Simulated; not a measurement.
**Single-point calculation of LiEuP (part 1 of 2)**

- system: LiEuP (Pnma, 12 atoms in the cell)
- method: DFT, PBEsol, plane waves, PAW, spin-polarised

The structure derives from a Materials Project entry. Some settings of this run were made unusual or wrong on purpose.

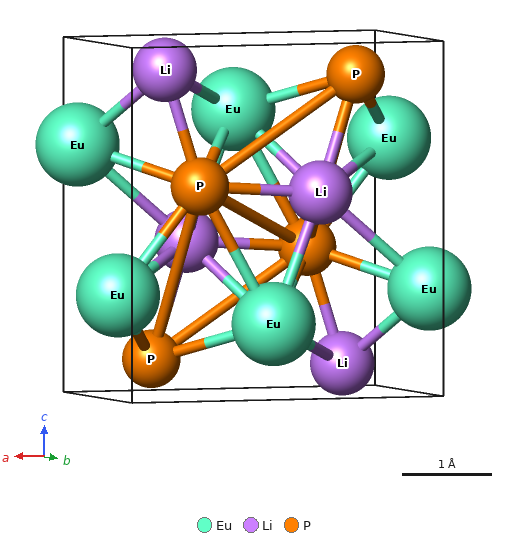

Figure 1. The structure as given in the input (ball-and-stick view of the cell of the calculation, seen at an oblique angle). An atom can appear more than once, as a periodic image.

### Input file
```yaml
crystal:
  lattice:
    - [3.75861432, 0.0, 0.0]
    - [0.0, 2.24909421, 0.0]
    - [0.0, 0.0, 4.02892517]
  atoms:
    - { symbol: Eu, position: [0.5098624077, 0.25, 0.7951331386], spin: 7.44 }
    - { symbol: Eu, position: [0.4901375923, 0.75, 0.2048668614], spin: 7.44 }
    - { symbol: Eu, position: [0.9901375923, 0.75, 0.2951331386], spin: 7.44 }
    - { symbol: Eu, position: [0.0098624077, 0.25, 0.7048668614], spin: 7.44 }
    - { symbol: Li, position: [0.660109621, 0.25, 0.427418635] }
    - { symbol: Li, position: [0.339890379, 0.75, 0.572581365] }
    - { symbol: Li, position: [0.839890379, 0.75, 0.927418635] }
    - { symbol: Li, position: [0.160109621, 0.25, 0.072581365] }
    - { symbol: P, position: [0.773102519, 0.25, 0.0967355084] }
    - { symbol: P, position: [0.226897481, 0.75, 0.9032644916] }
    - { symbol: P, position: [0.726897481, 0.75, 0.5967355084] }
    - { symbol: P, position: [0.273102519, 0.25, 0.4032644916] }
basis:
  ecutwfc: 420
kpoints:
  mp_grid: { grid: [4, 8, 4] }
hamiltonian:
  xc: pbesol
scf:
  occupations: { method: gaussian, width: 0.05 }
  lower_state_search: "off"
  max_iter: 50
output:
  forces: true
  eigenvalues: true
  stress: true
magnetization:
  spin_polarized: true
```

Hardware: 8 threads of Intel Xeon @ 2.50GHz (Skylake/Cascade Lake), 32 GiB of memory available, shared host.

Launched with:
```bash
dft run input.yaml --threads 8 --pin off --max-ram 14336MiB --backend cpu --events-out ev --progress --plain --runs-dir out
```

### Output
```
Engine: dft, x86_64-unknown-linux-gnu
Pseudopotentials: kind: paw
Pseudopotential: Eu, paw, valence charge 17, recommended cutoff 420 eV (normal), Eu.paw
Pseudopotential: Li, paw, valence charge 3, recommended cutoff 420 eV (normal), Li.paw
Pseudopotential: P, paw, valence charge 5, recommended cutoff 420 eV (normal), P.paw
Functional definition: PBEsol
  exchange = pbesol_x
  correlation = pbesol_c
Crystal: 12 atoms, lattice volume = 34.058 Å³
Basis set: ecut = 420 eV, 655 PW (Γ), exchange–correlation on 54×32×54 points (8 copies of the dense FFT grid, shifted against one another)
Bands: 78, of which v1, the nominal top of the filled ones, is band 50 counted from 1 (49 counted from 0)
Symmetry: 8 space group operations
Space group: Pnma (ITA 62), of the structure as read, at distance tolerance 3.2e-5 Å
Magnetic group: BNS 62.441 (UNI 539), of the structure as read, at distance tolerance 3.2e-5 Å
k-points: 45 of 128
Non-local potential: Eu, projectors of the file, l = 0: 3, l = 1: 2, l = 2: 2, l = 3: 3
Non-local potential: Li, projectors of the file, l = 0: 3, l = 1: 2, l = 2: 1
Non-local potential: P, projectors of the file, l = 0: 2, l = 1: 2, l = 2: 2
PAW form: soft (Blöchl's): semilocal exchange-correlation on the pseudo side does not see the compensation charge
PAW frozen core: Eu, regenerated for the run's functional, and the local potential with it (the file was generated under x = pbe(κ = 0.804, μ = 0.2195149727645171), c = pbe(β = 0.06672455060314922))
PAW frozen core: P, regenerated for the run's functional, and the local potential with it (the file was generated under x = pbe(κ = 0.804, μ = 0.2195149727645171), c = pbe(β = 0.06672455060314922))
PAW one-centre angular grid: Eu, 590 points (default); XC on 64 Gauss nodes
PAW one-centre angular grid: Li, 110 points (default); XC on 64 Gauss nodes
PAW one-centre angular grid: P, 110 points (default); XC on 64 Gauss nodes
Initial density: superposition of atomic densities (chi_scale 0.1, normalization cell, long waves kept (reshape's long-wave potential 0.00 eV rms))
Starting moments: Σ|m| = 29.76 μB on 4 of 12 sites
Initial wavefunctions: pseudopotential atomic-orbital guess
Functional: x = pbesol(κ = 0.804, μ = 0.12345679012345678), c = pbesol(β = 0.046)
SCF iter   1: F=—  HF=-38001.942448 eV  |F-HF|=—  |Δ(HF+E_count)|=         —  Δρ=4.87e-1 (↑4.87e-1 ↓3.54e-1)  dr2=5.23e1  dr2_m=3.45e1  M=10.544 μB ∫|m|=10.613 μB  β_m=0.30  ethr=3.10e-3  ⟨swp⟩=16.2  Hψ=55350  notcnv=0  defer=102
preconditioner: auto → Kerker (q_TF=auto, 3.265 Å⁻¹)  [metal: Δε(μ)=0.011 eV  Ē_g=25.368 eV  σ=0.050 eV  W_gap=0.12  n_scr=20 (ndim 8)  ℏωp=61.0 eV  f_vac=0.000  D(μ)=8.08/eV (n_scr^D=166)]
spin=Collinear: Kerker preconditioning applied to the charge; magnetization (m = ρ↑ − ρ↓) channel mixes plain (no charge-response kernel on spin).
SCF iter   2: F=—  HF=-37988.325643 eV  |F-HF|=—  |Δ(HF+E_count)|=    1.36e1  Δρ=3.03e-1 (↑3.03e-1 ↓2.49e-1)  dr2=7.58e0  dr2_m=1.95e1  M=9.598 μB ∫|m|=9.720 μB  β_m=0.30  ethr=3.10e-3  ⟨swp⟩=8.9  Hψ=22506  notcnv=0  defer=987
SCF iter   3: F=—  HF=-37987.400334 eV  |F-HF|=—  |Δ(HF+E_count)|=   9.25e-1  Δρ=2.32e-1 (↑2.32e-1 ↓2.17e-1)  dr2=1.78e0  dr2_m=1.44e1  M=8.073 μB ∫|m|=8.240 μB  β_m=0.30  ethr=3.10e-3  ⟨swp⟩=12.4  Hψ=27044  notcnv=0  defer=960
SCF iter   4: F=—  HF=-37997.387021 eV  |F-HF|=—  |Δ(HF+E_count)|=    9.99e0  Δρ=2.72e-1 (↑1.45e-1 ↓2.72e-1)  dr2=1.18e1  dr2_m=1.03e1  M=6.839 μB ∫|m|=7.037 μB  β_m=0.30  ethr=1.78e-3  ⟨swp⟩=12.4  Hψ=32459  notcnv=0  defer=1010
SCF iter   5: F=—  HF=-37996.845268 eV  |F-HF|=—  |Δ(HF+E_count)|=   5.42e-1  Δρ=1.96e-1 (↑1.23e-1 ↓1.96e-1)  dr2=2.52e0  dr2_m=7.48e0  M=5.977 μB ∫|m|=6.187 μB  β_m=0.30  ethr=1.78e-3  ⟨swp⟩=8.5  Hψ=17932  notcnv=0  defer=929
SCF iter   6: F=—  HF=-37997.117219 eV  |F-HF|=—  |Δ(HF+E_count)|=   2.72e-1  Δρ=1.61e-1 (↑1.11e-1 ↓1.61e-1)  dr2=1.03e0  dr2_m=5.62e0  M=5.191 μB ∫|m|=5.415 μB  β_m=0.30  ethr=1.78e-3  ⟨swp⟩=4.8  Hψ=9851  notcnv=0  defer=913
SCF iter   7: F=—  HF=-37997.600254 eV  |F-HF|=—  |Δ(HF+E_count)|=   4.83e-1  Δρ=1.27e-1 (↑8.39e-2 ↓1.27e-1)  dr2=7.13e-1  dr2_m=3.36e0  M=4.829 μB ∫|m|=5.041 μB  β_m=0.30  ethr=1.03e-3  ⟨swp⟩=12.3  Hψ=18371  notcnv=0  defer=962
SCF iter   8: F=—  HF=-37997.728448 eV  |F-HF|=—  |Δ(HF+E_count)|=   1.28e-1  Δρ=9.40e-2 (↑9.40e-2 ↓8.61e-2)  dr2=2.10e-2  dr2_m=2.52e0  M=4.378 μB ∫|m|=4.565 μB  β_m=0.30  ethr=7.13e-4  ⟨swp⟩=7.1  Hψ=15995  notcnv=0  defer=909
Mixer restart at iter 8: flushing history
spin-set hold released at iteration 8 (site moments contracting): the magnetisation degrees of freedom join the quasi-Newton model from the next iteration; the mixer history was flushed
SCF iter   9: F=—  HF=-37997.923049 eV  |F-HF|=—  |Δ(HF+E_count)|=   1.95e-1  Δρ=8.66e-2 (↑8.66e-2 ↓8.16e-2)  dr2=9.20e-3  dr2_m=2.20e0  M=3.798 μB ∫|m|=4.001 μB  β_m=0.17  ethr=2.10e-5  ⟨swp⟩=5.2  Hψ=19238  notcnv=0  defer=907
SCF iter  10: F=—  HF=-37998.352024 eV  |F-HF|=—  |Δ(HF+E_count)|=   4.29e-1  Δρ=4.61e-2 (↑4.61e-2 ↓4.52e-2)  dr2=4.09e-3  dr2_m=6.48e-1  M=2.510 μB ∫|m|=2.666 μB  β_m=0.47  ethr=9.20e-6  ⟨swp⟩=6.8  Hψ=24797  notcnv=0  defer=908
SCF iter  11: F=—  HF=-37998.530179 eV  |F-HF|=—  |Δ(HF+E_count)|=   1.78e-1  Δρ=2.03e-2 (↑1.72e-2 ↓2.03e-2)  dr2=3.52e-3  dr2_m=1.09e-1  M=0.848 μB ∫|m|=0.938 μB  β_m=0.59  ethr=4.09e-6  ⟨swp⟩=7.3  Hψ=27680  notcnv=0  defer=909
SCF iter  12: F=—  HF=-37998.553375 eV  |F-HF|=—  |Δ(HF+E_count)|=   2.32e-2  Δρ=4.95e-3 (↑4.95e-3 ↓2.71e-3)  dr2=6.30e-3  dr2_m=1.98e-3  M=0.060 μB ∫|m|=0.080 μB  β_m=0.67  ethr=3.52e-6  ⟨swp⟩=5.8  Hψ=22805  notcnv=0  defer=911
SCF iter  13: F=—  HF=-37998.556211 eV  |F-HF|=—  |Δ(HF+E_count)|=   2.84e-3  Δρ=3.07e-3 (↑1.63e-3 ↓3.07e-3)  dr2=3.60e-3  dr2_m=5.61e-4  M=0.058 μB ∫|m|=0.068 μB  β_m=0.60  ethr=3.52e-6  ⟨swp⟩=5.7  Hψ=20220  notcnv=0  defer=911
SCF iter  14: F=—  HF=-37998.554820 eV  |F-HF|=—  |Δ(HF+E_count)|=   1.39e-3  Δρ=1.92e-3 (↑1.92e-3 ↓9.30e-4)  dr2=1.45e-3  dr2_m=1.28e-4  M=0.080 μB ∫|m|=0.085 μB  β_m=0.68  ethr=3.52e-6  ⟨swp⟩=4.7  Hψ=15844  notcnv=0  defer=913
SCF iter  15: F=—  HF=-37998.554822 eV  |F-HF|=—  |Δ(HF+E_count)|=   2.83e-6  Δρ=1.19e-3 (↑1.19e-3 ↓5.47e-4)  dr2=5.73e-4  dr2_m=4.10e-5  M=0.066 μB ∫|m|=0.069 μB  β_m=0.64  ethr=1.45e-6  ⟨swp⟩=2.6  Hψ=7941  notcnv=0  defer=913
SCF iter  16: F=—  HF=-37998.554723 eV  |F-HF|=—  |Δ(HF+E_count)|=   9.96e-5  Δρ=2.91e-4 (↑2.91e-4 ↓1.82e-4)  dr2=5.46e-6  dr2_m=1.64e-5  M=0.054 μB ∫|m|=0.056 μB  β_m=0.68  ethr=5.73e-7  ⟨swp⟩=4.2  Hψ=13012  notcnv=0  defer=913
SCF iter  17: F=—  HF=-37998.554733 eV  |F-HF|=—  |Δ(HF+E_count)|=   9.70e-6  Δρ=2.53e-4 (↑9.85e-5 ↓2.53e-4)  dr2=6.38e-6  dr2_m=8.70e-6  M=0.042 μB ∫|m|=0.044 μB  β_m=0.84  ethr=5.46e-9  ⟨swp⟩=7.9  Hψ=26004  notcnv=1  defer=913
SCF iter  18: F=—  HF=-37998.554742 eV  |F-HF|=—  |Δ(HF+E_count)|=   9.11e-6  Δρ=1.13e-4 (↑1.13e-4 ↓1.07e-4)  dr2=1.20e-7  dr2_m=3.69e-6  M=0.028 μB ∫|m|=0.029 μB  β_m=0.86  ethr=5.46e-9  ⟨swp⟩=4.3  Hψ=14360  notcnv=0  defer=913
SCF iter  19: F=—  HF=-37998.554745 eV  |F-HF|=—  |Δ(HF+E_count)|=   2.96e-6  Δρ=9.42e-5 (↑9.42e-5 ↓4.25e-5)  dr2=8.34e-7  dr2_m=1.35e-6  M=0.017 μB ∫|m|=0.017 μB  β_m=0.93  ethr=1.00e-10  ⟨swp⟩=46.2  Hψ=122035  notcnv=0
SCF iter  20: F=—  HF=-37998.554746 eV  |F-HF|=—  |Δ(HF+E_count)|=   1.56e-6  Δρ=1.97e-5 (↑1.97e-5 ↓1.91e-5)  dr2=1.42e-7  dr2_m=9.39e-9  M=0.001 μB ∫|m|=0.001 μB  β_m=0.82  ethr=1.20e-10  ⟨swp⟩=6.7  Hψ=22241  notcnv=0
iter 21 did not close the SCF: its close was put off for a magnetic moment that had not settled (scf_convergence_deferred on its scf_iter line)
SCF iter  21: F=-37998.554746 eV  HF=-37998.554746 eV  |F-HF|=7.03e-9  |Δ(HF+E_count)|=   9.17e-8  Δρ=4.02e-6 (↑4.02e-6 ↓3.67e-6)  dr2=9.17e-9  dr2_m=1.41e-9  M=-0.000 μB ∫|m|=0.000 μB  β_m=0.91  ethr=1.00e-10  ⟨swp⟩=23.2  Hψ=68991  notcnv=0
iter 22 did not close the SCF: its close was put off for a magnetic moment that had not settled (scf_convergence_deferred on its scf_iter line)
SCF iter  22: F=-37998.554746 eV  HF=-37998.554746 eV  |F-HF|=1.48e-9  |Δ(HF+E_count)|=  5.09e-11  Δρ=1.68e-6 (↑1.55e-6 ↓1.68e-6)  dr2=1.01e-9  dr2_m=1.25e-10  M=-0.000 μB ∫|m|=0.000 μB  β_m=0.88  ethr=9.17e-12  ⟨swp⟩=9.4  Hψ=44658  notcnv=0
SCF iter  23: F=-37998.554746 eV  HF=-37998.554746 eV  |F-HF|=1.16e-10  |Δ(HF+E_count)|=  3.86e-10  Δρ=5.39e-7 (↑3.34e-7 ↓5.39e-7)  dr2=9.65e-11  dr2_m=1.40e-11  M=-0.000 μB ∫|m|=0.000 μB  ethr=1.01e-12  ⟨swp⟩=5.7  Hψ=27517  notcnv=0
WARN: the starting moments were not kept: the SCF closed with an absolute magnetisation of 3.0e-5 μB, where they sum to 29.76 μB in size (4 sites). That is at most 0.1 of that sum. Measured as dr2_m measures the in/out step, that magnetisation stands 4.7e-10 eV from none, at or under the dr2_threshold of 1.0e-7 eV: it is no larger than a step whose dr2_m would equal this threshold. The system may hold no moment; this SCF shows only that its start led to no more than that. To try another start: raise the starting moments (crystal.atoms[].spin, magnetization.per_species, magnetization.initial_magnetization, or on a non-collinear deck that types none of these the spinor_matrix: blocks that start its atoms; where the total moment is fixed, keep their sum and leave initial_magnetization as it is; typed ones take the place of any that the run laid by itself, positive ones on a crystal's lanthanoids without a Hubbard term where scf.initial_density.shell_occupations: [] is typed) or, if the notice of its spin-set hold's release reads "site moments contracting" or "site moments show no strong build", lengthen the hold (scf.mixing.spin_hold: { on: { confirm: 4 } }). Each may lead to a state that holds a moment. A second SCF, from the converged charge density, with the starting moments and any scf.initial_density.shell_occupations laid on it anew, would have followed, and was not run: the deck does not ask for one (magnetization.retry_lost_moments is false, the default). To let it run, set magnetization.retry_lost_moments: true and run the deck again, where that key's refused combinations let it; where memory then withholds it, that run's warning says so.
SCF 1 converged in 23 iterations: F = -37998.554746 eV  dr2 = 9.65e-11
  greatest PAW one-centre occupation: 1.433 electrons in one spin orbital (limit 2), on the Li atom at site 7 (counted from 0), in its partial waves of l = 0
```

Cost: the run behind this (12 atoms in its input) took 19 s of wall time on 8 threads of Intel Xeon Platinum 8259CL (Skylake/Cascade Lake). The machine was shared, and the program was a development build.
